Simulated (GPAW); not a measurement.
# Near-edge structure at the S K edge of Cu2S (I4_1/amd)

What does one-electron theory with a core hole give for the S K edge of Cu2S (I4_1/amd)?

Main program and level: GPAW 26.7.0; X-ray absorption from dipole matrix elements to empty bands, plane-wave PAW LDA.

## Step 1: The starting structure

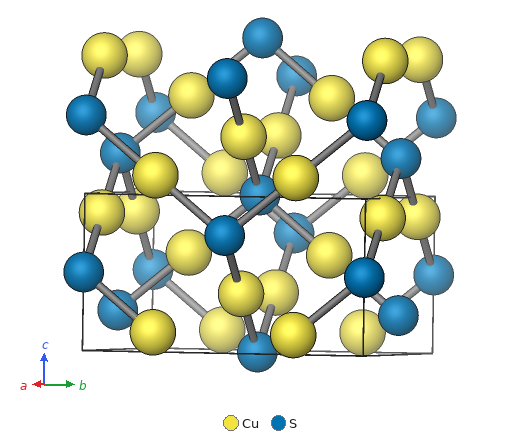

Start, viewed slightly off an axis; copper yellow, sulfur blue. 1×1×2 cells are drawn. This picture shows the conventional cell, with its axes. Some periodic images of atoms are drawn too.

As a file:

```cif
data_structure
_symmetry_space_group_name_H-M 'P 1'
_symmetry_Int_Tables_number 1
_cell_length_a 5.3070
_cell_length_b 5.3070
_cell_length_c 5.3070
_cell_angle_alpha 97.386
_cell_angle_beta 97.386
_cell_angle_gamma 137.977
_cell_volume 93.41
loop_
_atom_site_label
_atom_site_type_symbol
_atom_site_fract_x
_atom_site_fract_y
_atom_site_fract_z
_atom_site_occupancy
Cu1 Cu 0.87500 0.12500 0.25000 1
Cu2 Cu 0.37500 0.12500 0.25000 1
Cu3 Cu 0.87500 0.62500 0.75000 1
Cu4 Cu 0.87500 0.12500 0.75000 1
S5 S 0.50000 0.50000 0.00000 1
S6 S 0.25000 0.75000 0.50000 1
```

## Step 2: The field without a hole

A plain self-consistent run shows whether there is a gap, which decides the set-up of the core-hole run.

scf.py reads:

```python
import numpy as np
from ase import Atoms
from ase.parallel import parprint, paropen
from gpaw import GPAW, PW, FermiDirac, Mixer, MixerDif, setup_paths
from gpaw.test import gen
setup_paths.insert(0, '.')
gen('S', name='nch1s', xcname='LDA', corehole=(1, 0, 0), write_xml=True)
from gpaw.mpi import world
world.barrier()

atoms = Atoms('Cu4S2',
    cell=[[-3.50311612, 3.50311612, 1.90284613],
     [3.50311612, -3.50311612, 1.90284613],
     [3.50311612, 3.50311612, -1.90284613]],
    scaled_positions=[[0.875, 0.125, 0.25],
     [0.375, 0.125, 0.25],
     [0.875, 0.625, 0.75],
     [0.875, 0.125, 0.75],
     [0.5, 0.5, 0],
     [0.25, 0.75, 0.5]],
    pbc=True)
atoms.calc = calc = GPAW(legacy_gpaw=True, mode=PW(430, force_complex_dtype=True), xc='LDA', setups={4: 'nch1s'},
    kpts={'size': (7, 7, 7), 'gamma': True}, occupations=FermiDirac(0.05),
    charge=0, mixer=Mixer(0.1, 5, 50), maxiter=150,
    convergence={'density': 0.0001, 'eigenstates': 1e-6}, txt='scf.txt')
energy = atoms.get_potential_energy() + calc.get_reference_energy()
ef = calc.get_fermi_level()
out = dict(energy=energy, fermi=ef, forces=atoms.get_forces().tolist())
parprint(f'all-electron energy {energy:.4f} eV, Fermi level {ef:.4f} eV')
ev = np.array([[calc.get_eigenvalues(k, s) for k in range(len(calc.get_ibz_k_points()))] for s in range(calc.get_number_of_spins())])
out['homo'], out['lumo'], out['counts'] = ev[ev < ef].max(), ev[ev > ef].min(), sorted(set((ev < ef).sum((0, 2)).tolist()))
out['filled'] = (ev[:, 0] < ef).sum(1).tolist()
import json
with paropen('out.json', 'w') as f:
    json.dump(out, f)
```

Started as:

```sh
> OMP_NUM_THREADS=1 mpirun -n 4 gpaw python scf.py
```

Numbers of over 12 decimals in the logs are rounded to 6 here.

The program printed:

```text
Input parameters:
  convergence: {density: 0.0001,
                eigenstates: 1e-06}
  kpts: {gamma: True,
         size: (7, 7, 7)}
  maxiter: 150
  mixer: {backend: pulay,
          beta: 0.1,
          method: separate,
          nmaxold: 5,
          weight: 50}
  mode: {ecut: 430.0,
         force_complex_dtype: True,
         name: pw}
  occupations: {fixmagmom: False,
                name: fermi-dirac,
                width: 0.05}
  setups: {4: nch1s}

Initialize ...

[... PAW data sets ...]

Reference energy: -201453.556077  # eV

Spin-paired calculation

[... convergence settings ...]
Symmetries present (total): 8
  [... symmetry matrices ...]

343 k-points: 7 x 7 x 7 Monkhorst-Pack grid
40 k-points in the irreducible part of the Brillouin zone
       k-points in crystal coordinates                weights
   0:     0.00000000    0.00000000    0.00000000          1/343
   1:     0.14285714   -0.14285714    0.00000000          4/343
   2:     0.14285714   -0.14285714    0.14285714          4/343
   3:     0.14285714    0.00000000    0.00000000          8/343
   4:     0.14285714    0.14285714   -0.14285714          2/343
   5:     0.28571429   -0.28571429    0.00000000          4/343
   6:     0.28571429   -0.28571429    0.14285714          8/343
   7:     0.28571429   -0.28571429    0.28571429          4/343
   8:     0.28571429   -0.14285714    0.00000000         16/343
   9:     0.28571429   -0.14285714    0.14285714          8/343
          ...
  39:     0.42857143    0.42857143    0.42857143          8/343

Wave functions: Plane wave expansion
  Cutoff energy: 430.000 eV
  Number of coefficients (min, max): 1870, 1922
  Pulay-stress correction: 0.000000 eV/Ang^3 (de/decut=0.000000)
  Using FFTW library
  Wavefunction extrapolation:
    Improved wavefunction reuse through dual PAW basis

Occupation numbers: Fermi-Dirac:
  width: 0.0500  # eV

Eigensolver
   Davidson(niter=2)

Densities:
  Coarse grid: 27*27*27 grid
  Fine grid: 54*54*54 grid
  Total Charge: 0.000000

Density mixing:
  Method: separate
  Backend: pulay
  Linear mixing parameter: 0.1
  old densities: 5
  Width of damping distribution: 1.1
  Damping of long wavelength oscillations: 50

[... Hamiltonian set-up ...]
Number of atoms: 6
Number of atomic orbitals: 44
Number of bands in calculation: 38
Number of valence electrons: 56
Bands to converge: occupied

... initialized

Initializing position-dependent things.

Density initialized from atomic densities
Creating initial wave functions:
  38 bands from LCAO basis set

          Cu   Cu Cu
            S
             Cu
                    S

Atomic positions and initial magnetic moments

Positions:
   0 Cu    -1.751558    3.503116    1.427135    ( 0.0000,  0.0000,  0.0000)
   1 Cu    -0.000000    1.751558    0.475712    ( 0.0000,  0.0000,  0.0000)
   2 Cu     1.751558    3.503116    1.427135    ( 0.0000,  0.0000,  0.0000)
   3 Cu     0.000000    5.254674    0.475712    ( 0.0000,  0.0000,  0.0000)
   4 S      0.000000    0.000000    1.902846    ( 0.0000,  0.0000,  0.0000)
   5 S      3.503116    0.000000    0.951423    ( 0.0000,  0.0000,  0.0000)

Unit cell:
           periodic     x           y           z      points  spacing
  1. axis:    yes   -3.503116    3.503116    1.902846    27     0.1239
  2. axis:    yes    3.503116   -3.503116    1.902846    27     0.1239
  3. axis:    yes    3.503116    3.503116   -1.902846    27     0.1835

  Lengths:   5.307021   5.307021   5.307021
  Angles:   97.386387  97.386387 137.977333

Effective grid spacing dv^(1/3) = 0.1680

iter:   1   -31.103200
iter:   2   -28.678068   -1.08  -1.27
iter:   3   -27.913828   -1.08  -1.50
iter:   4   -27.854731   -3.00  -1.71
iter:   5   -27.816328   -3.10  -1.88
iter:   6   -27.945739   -1.78  -2.26
iter:   7   -27.806135   -2.23  -2.03
iter:   8   -27.803090   -3.10  -2.76
iter:   9   -27.803534c  -4.68  -3.37
iter:  10   -27.803189c  -4.85  -3.26
iter:  11   -27.803185c  -4.69  -3.64
iter:  12   -27.803144c  -5.90  -3.77
iter:  13   -27.803142c  -6.62c -4.13c

Converged after 13 iterations.

Dipole moment: (-16.398371, 16.398371, 0.000000) |e|*Ang

Energy contributions relative to reference atoms: (reference = -201453.556077)

Kinetic:        -31.179487
Potential:      +21.393287
External:        +0.000000
XC:             -18.478209
Entropy (-ST):   -0.004318
Local:           +0.463427
SIC:             +0.000000
--------------------------
Free energy:    -27.805301
Extrapolated:   -27.803142

Showing only first 2 kpts
 Kpt  Band  Eigenvalues  Occupancy
  0    26      5.20792    2.00000
  0    27      5.48443    2.00000
  0    28      6.34740    0.59560
  0    29      6.71099    0.00059

  1    26      5.21312    2.00000
  1    27      6.30488    0.99633
  1    28      6.54526    0.01609
  1    29      6.68345    0.00102

Fermi level: 6.30451

No gap
No difference between direct/indirect transitions

Forces in eV/Ang:
  0 Cu   -0.00001   -0.00000    0.00000
  1 Cu    0.00000   -0.00001   -0.00000
  2 Cu    0.00001   -0.00000    0.00000
  3 Cu    0.00000    0.00001   -0.00000
  4 S     0.00000   -0.00000    0.00000
  5 S     0.00000    0.00000    0.00000
Scalar-relativistic atomic LDA calculation for S (Sulfur, Z=16)
Core hole in 1s state (1s occupation: 2.0)
450 radial gridpoints.
|------------------------------------------------|
|------------------------------------------------|
[... the atom generator's iteration count ...]

Energy contributions:
-------------------------
Kinetic:     +398.923399
XC:           -24.210329
Potential:   -772.509196
-------------------------
Total:       -397.796126

state      eigenvalue         ekin         rmax
-----------------------------------------------
1s^2.0 :   -88.078630   121.519046        0.063
2s^2.0 :    -7.745453    18.438857        0.389
2p^6.0 :    -5.751715    17.606302        0.325
3s^2.0 :    -0.634959     2.788351        1.406
3p^4.0 :    -0.261139     1.948270        1.598
-----------------------------------------------
(units: Bohr and Hartree)

Generating PAW setup
Kinetic energy of the core from tauc = 386.637961197899
Cutoffs:
rc(s)=1.840
rc(p)=1.850
rc(d)=1.700
rc(vbar)=1.720
rc(comp)=1.430
rc(nct)=1.850

Kinetic energy of the core states: 385.553617
Charge: 0.0
Core electrons: 10.0
Valence electrons: 6.0
Pseudo-core charge: 0.059824
Shape function alpha=4.890
Pseudo-electron charge 6.430847
state    eigenvalue         norm
--------------------------------
3s(2) :    -0.634959     1.191395
*s    :     0.365041
3p(4) :    -0.261139     0.997058
*p    :     0.738861
*d    :     0.000000
--------------------------------

Diagonalizing with gridspacing h=0.050

state   all-electron     PAW
-------------------------------
3s:      -0.634959    -0.635587
3p:      -0.261139    -0.261554
*d:                    0.043150
*f:                    0.074695
-------------------------------
all-electron energy -201481.3592 eV, Fermi level 6.3045 eV
```

Run time: 20 s. Hardware: 4 MPI ranks of Intel Xeon Platinum 8488C (Sapphire Rapids), shared host; peak memory 0.22 GiB; 78 s of CPU time.

The mesh shows no gap, so the system is treated as a metal and the core electron is put at the Fermi level (neutral cell).

## Step 3: Spectrum without a core hole, S atom 5

This cheap baseline ignores the attraction of the hole: it shows the absorber's empty states as they are in the ground state. The data set with a hole of occupation 0 only carries the core orbital.

The absorber has 4 Cu at 2.26 Å (tetrahedral, site symmetry -4m2).

xas.py reads:

```python
import numpy as np
from ase import Atoms
from ase.parallel import parprint, paropen
from gpaw import GPAW, PW, FermiDirac, Mixer, MixerDif, setup_paths
from gpaw.test import gen
setup_paths.insert(0, '.')
gen('S', name='nch1s', xcname='LDA', corehole=(1, 0, 0), write_xml=True)
from gpaw.mpi import world
world.barrier()

atoms = Atoms('Cu4S2',
    cell=[[-3.50311612, 3.50311612, 1.90284613],
     [3.50311612, -3.50311612, 1.90284613],
     [3.50311612, 3.50311612, -1.90284613]],
    scaled_positions=[[0.875, 0.125, 0.25],
     [0.375, 0.125, 0.25],
     [0.875, 0.625, 0.75],
     [0.875, 0.125, 0.75],
     [0.5, 0.5, 0],
     [0.25, 0.75, 0.5]],
    pbc=True)
atoms.calc = calc = GPAW(legacy_gpaw=True, mode=PW(430, force_complex_dtype=True), xc='LDA', setups={4: 'nch1s'},
    kpts={'size': (10, 10, 10), 'gamma': True}, occupations=FermiDirac(0.1),
    charge=0, mixer=Mixer(0.1, 5, 50), maxiter=150,
    convergence={'density': 0.0001, 'eigenstates': 1e-6}, txt='scf.txt')
energy = atoms.get_potential_energy() + calc.get_reference_energy()
ef = calc.get_fermi_level()
out = dict(energy=energy, fermi=ef, forces=atoms.get_forces().tolist())
parprint(f'all-electron energy {energy:.4f} eV, Fermi level {ef:.4f} eV')
ev = np.array([[calc.get_eigenvalues(k, s) for k in range(len(calc.get_ibz_k_points()))] for s in range(calc.get_number_of_spins())])
out['homo'], out['lumo'], out['counts'] = ev[ev < ef].max(), ev[ev > ef].min(), sorted(set((ev < ef).sum((0, 2)).tolist()))
out['filled'] = (ev[:, 0] < ef).sum(1).tolist()

from ase.units import Ha
from gpaw.xas import dipole_matrix_elements
nb = int(calc.get_number_of_electrons() / 2) + 59
top, nb = nb, nb + 8 + nb // 12
nscf = calc.fixed_density(kpts={'size': (7, 7, 7), 'gamma': True}, nbands=nb,
    convergence={'bands': top, 'eigenstates': 5e-3}, maxiter=60, txt='nscf.txt')
cell = atoms.cell.array
ops = [cell.T @ U.T @ np.linalg.inv(cell.T) for U in nscf.wfs.kd.symmetry.op_scc]
E = np.arange(-25, 34, 0.1)
fwhm = np.interp(E, [4, 25], [0.9, 3.5])
Y, X, zero, highest = 0, 0, 1e9, 1e9
for spin in range(nscf.get_number_of_spins()):
    wfs = nscf.wfs
    mine = wfs.bd.get_slice()  # this rank's bands
    A = dipole_matrix_elements(wfs.setups[4])
    eps = np.zeros((wfs.kd.nibzkpts, nb))
    d = np.zeros((3, A.shape[1], wfs.kd.nibzkpts, nb), complex)
    for kpt in wfs.kpt_u:
        if kpt.s == spin and 4 in kpt.P_ani:
            eps[kpt.k, mine] = kpt.eps_n * Ha
            d[:, :, kpt.k, mine] = (kpt.weight * wfs.nspins / 2) ** 0.5 * np.inner(A, kpt.P_ani[4])
    world.sum(eps)
    world.sum(d)
    T = np.einsum('amkn,bmkn->abkn', d, d.conj()).real
    T = sum(np.einsum('ai,ijkn,bj->abkn', R, T, R) for R in ops) / len(ops)
    empty = eps > ef
    zero, highest = min(zero, eps[empty].min()), min(highest, eps[:, top - 1].min())
    lines = [(eps, T, empty)] if spin == 0 else lines + [(eps, T, empty)]
for eps, T, empty in lines:
    f = np.einsum('aakn->akn', T).reshape(3, -1)
    x = eps.ravel() - zero
    w = np.interp(x, E, fwhm) / 2.35482
    g = np.exp(-0.5 * ((E[:, None] - x) / w) ** 2) / (w * (2 * np.pi) ** 0.5)
    Y = Y + (f * empty.ravel()) @ g.T
    X = X + (f * ~empty.ravel()) @ g.T
out.update(E=E.round(2).tolist(), xas=Y.tolist(), xes=X.tolist(), zero=zero, valid=highest - zero, nk=len(eps), nb=nb)
for i in range(0, len(E), 10):
    parprint(f'{E[i]:7.2f}', *(f'{v:10.3e}' for v in Y[:, i]))
import json
with paropen('out.json', 'w') as f:
    json.dump(out, f)
```

Started as:

```sh
> OMP_NUM_THREADS=1 mpirun -n 4 gpaw python xas.py
```

The program printed:

```text
Input parameters:
  convergence: {density: 0.0001,
                eigenstates: 1e-06}
  kpts: {gamma: True,
         size: (10, 10, 10)}
  maxiter: 150
  mixer: {backend: pulay,
          beta: 0.1,
          method: separate,
          nmaxold: 5,
          weight: 50}
  mode: {ecut: 430.0,
         force_complex_dtype: True,
         name: pw}
  occupations: {fixmagmom: False,
                name: fermi-dirac,
[...]
*p    :     0.738861
*d    :     0.000000
--------------------------------

Diagonalizing with gridspacing h=0.050

state   all-electron     PAW
-------------------------------
3s:      -0.634959    -0.635587
3p:      -0.261139    -0.261554
*d:                    0.043150
*f:                    0.074695
-------------------------------
all-electron energy -201481.3608 eV, Fermi level 6.2298 eV
[...]
32.00  2.800e-06  2.800e-06  2.591e-06
  33.00  2.776e-06  2.776e-06  2.531e-06
[key lines of the parts left out:]
Converged after 13 iterations.
Dipole moment: (-16.398356, 16.398356, 0.000000) |e|*Ang
Free energy:    -27.811028
Fermi level: 6.22981
```

Elapsed: 68 s, on 4 MPI ranks; peak memory 0.34 GiB; 4.5 min of CPU time.

The S K spectrum, S atom 5, no core hole (energy from the lowest empty level; intensity scaled to a mean of 1 over the first 20 eV; polarised curves are means over the symmetry-equivalent atoms):

| E (eV) | isotropic | ε ⊥ c | ε ∥ c |
| --- | --- | --- | --- |
| -2.0 | 0.00 | 0.00 | 0.00 |
| -0.5 | 0.03 | 0.02 | 0.05 |
| 1.0 | 0.82 | 1.01 | 0.44 |
| 2.5 | 1.57 | 1.43 | 1.85 |
| 4.0 | 0.90 | 0.69 | 1.32 |
| 5.5 | 1.26 | 1.07 | 1.64 |
| 7.0 | 1.28 | 1.19 | 1.47 |
| 8.5 | 0.97 | 1.06 | 0.80 |
| 10.0 | 0.94 | 1.14 | 0.53 |
| 11.5 | 0.98 | 1.12 | 0.68 |
| 13.0 | 0.87 | 0.91 | 0.79 |
| 14.5 | 0.84 | 0.80 | 0.92 |
| 16.0 | 0.86 | 0.87 | 0.86 |
| 17.5 | 0.85 | 0.84 | 0.87 |
| 19.0 | 0.82 | 0.79 | 0.88 |
| 20.5 | 0.76 | 0.74 | 0.81 |
| 22.0 | 0.75 | 0.72 | 0.81 |
| 23.5 | 0.75 | 0.71 | 0.83 |
| 25.0 | 0.84 | 0.79 | 0.92 |
| 26.5 | 0.89 | 0.86 | 0.95 |
| 28.0 | 0.84 | 0.81 | 0.91 |
| 29.5 | 0.80 | 0.77 | 0.85 |
| 31.0 | 0.80 | 0.81 | 0.79 |

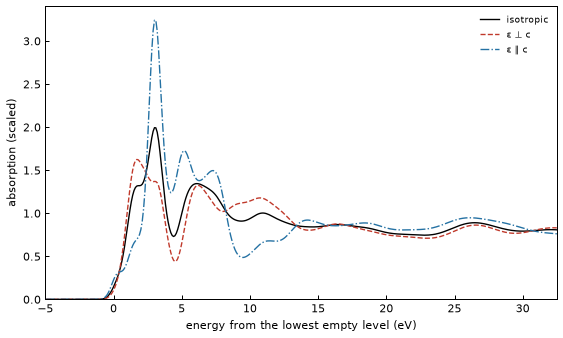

The S K edge, S atom 5, no core hole: main maxima at 3.0, 6.1 and 10.9 eV.

Main maxima below 24 eV (height): 3.0 eV (1.99), 6.1 eV (1.34) and 10.9 eV (1.00). A K edge sees empty p states on the absorber.

The same matrix elements for filled bands give the S K emission of S atom 5 (ground-state approximation; energy from the lowest empty level, largest value 1):

| E (eV) | emission |
| --- | --- |
| -24.0 | 0.00 |
| -22.5 | 0.00 |
| -21.0 | 0.00 |
| -19.5 | 0.00 |
| -18.0 | 0.00 |
| -16.5 | 0.00 |
| -15.0 | 0.00 |
| -13.5 | 0.00 |
| -12.0 | 0.00 |
| -10.5 | 0.00 |
| -9.0 | 0.00 |
| -7.5 | 0.15 |
| -6.0 | 0.73 |
| -4.5 | 0.72 |
| -3.0 | 0.24 |
| -1.5 | 0.51 |
| 0.0 | 0.03 |
| 1.5 | 0.00 |
| 3.0 | 0.00 |

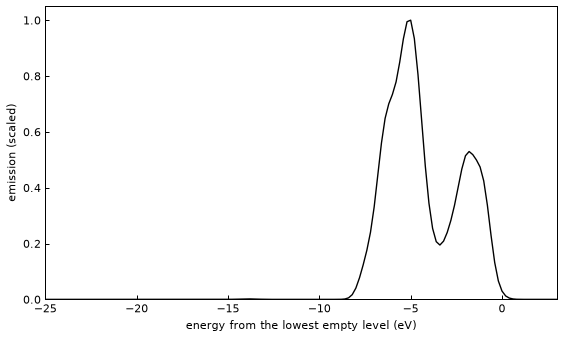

X-ray emission from the filled bands.

Emission maxima: -5.0 eV (1.00) and -1.8 eV (0.53).

## Step 4: Reference energy of the supercell

The photon energy needs a difference of total energies, so the cell and mesh of the coming hole run are first run without a hole.

scf.py, as its differences from that of step 2:

```diff
@@ -10,15 +10,27 @@
 
-atoms = Atoms('Cu4S2',
-    cell=[[-3.50311612, 3.50311612, 1.90284613],
-     [3.50311612, -3.50311612, 1.90284613],
-     [3.50311612, 3.50311612, -1.90284613]],
-    scaled_positions=[[0.875, 0.125, 0.25],
-     [0.375, 0.125, 0.25],
-     [0.875, 0.625, 0.75],
-     [0.875, 0.125, 0.75],
+atoms = Atoms('Cu12S6',
+    cell=[[0, 7.00623224, 0],
+     [7.00623224, 0, 0],
+     [-3.50311612, -3.50311612, -5.70853839]],
+    scaled_positions=[[0.375, 0.625, 0.75],
+     [0.04166667, 0.29166667, 0.08333333],
+     [0.70833333, 0.95833333, 0.41666667],
+     [0.20833333, 0.95833333, 0.91666667],
+     [0.875, 0.625, 0.25],
+     [0.54166667, 0.29166667, 0.58333333],
+     [0.375, 0.125, 0.75],
+     [0.04166667, 0.79166667, 0.08333333],
+     [0.70833333, 0.45833333, 0.41666667],
+     [0.70833333, 0.95833333, 0.91666667],
+     [0.375, 0.625, 0.25],
+     [0.04166667, 0.29166667, 0.58333333],
+     [0.83333333, 0.83333333, 0.66666667],
      [0.5, 0.5, 0],
+     [0.16666667, 0.16666667, 0.33333333],
+     [0.91666667, 0.41666667, 0.83333333],
+     [0.58333333, 0.08333333, 0.16666667],
      [0.25, 0.75, 0.5]],
     pbc=True)
-atoms.calc = calc = GPAW(legacy_gpaw=True, mode=PW(430, force_complex_dtype=True), xc='LDA', setups={4: 'nch1s'},
-    kpts={'size': (7, 7, 7), 'gamma': True}, occupations=FermiDirac(0.05),
+atoms.calc = calc = GPAW(legacy_gpaw=True, mode=PW(430, force_complex_dtype=True), xc='LDA', setups={12: 'nch1s'},
+    kpts={'size': (3, 3, 3), 'gamma': True}, occupations=FermiDirac(0.1),
     charge=0, mixer=Mixer(0.1, 5, 50), maxiter=150,
```

Started as:

```sh
> OMP_NUM_THREADS=1 mpirun -n 4 gpaw python scf.py
```

The program printed:

```text
Input parameters:
  convergence: {density: 0.0001,
                eigenstates: 1e-06}
  kpts: {gamma: True,
         size: (3, 3, 3)}
  maxiter: 150
  mixer: {backend: pulay,
          beta: 0.1,
          method: separate,
          nmaxold: 5,
          weight: 50}
  mode: {ecut: 430.0,
         force_complex_dtype: True,
         name: pw}
  occupations: {fixmagmom: False,
                name: fermi-dirac,
[...]
<dir> UserWarning: Initial realspace grid (35,35,40) inconsistent with symmetries.
  warnings.warn(
<dir> UserWarning: Using symmetrized grid: (40,40,40).

  warnings.warn('Using symmetrized grid: ({},{},{}).\n'.format(*N_c))
<dir> UserWarning: Initial realspace grid (35,35,40) inconsistent with symmetries.
  warnings.warn(
<dir> UserWarning: Using symmetrized grid: (40,40,40).

  warnings.warn('Using symmetrized grid: ({},{},{}).\n'.format(*N_c))
all-electron energy -604444.0916 eV, Fermi level 6.1623 eV
[key lines of the parts left out:]
Converged after 15 iterations.
Dipole moment: (7.198155, -7.198155, -0.000000) |e|*Ang
Free energy:    -83.444932
Fermi level: 6.16231
```

Elapsed: 46 s, on 4 MPI ranks; peak memory 0.38 GiB; 3.1 min of CPU time.

Reference energy: -604444.092 eV with the cores included.

(Part 1 of 2 ends here.)

[Banner, clock and machine lines of the logs are left out without a mark of their own.]

[Logs are printed without paths, hosts, clocks, repeated set-up lines and the standing remarks that a program may print on its own settings, such as how far it seeks lower states.]

[Hosts, paths, dates, database ids (printed as entryN), source tags and the programs' standing remarks are cut or masked in the printed files.]

[Lists of maxima count a maximum above −3 eV only where it reaches 4 % of the highest in the window and stands out from its surroundings by 2 % of it (1.5 % where it reaches 55 %); shoulders and weaker maxima are passed over, and of the rest the first, up to two pre-edge ones and the few strongest are named.]
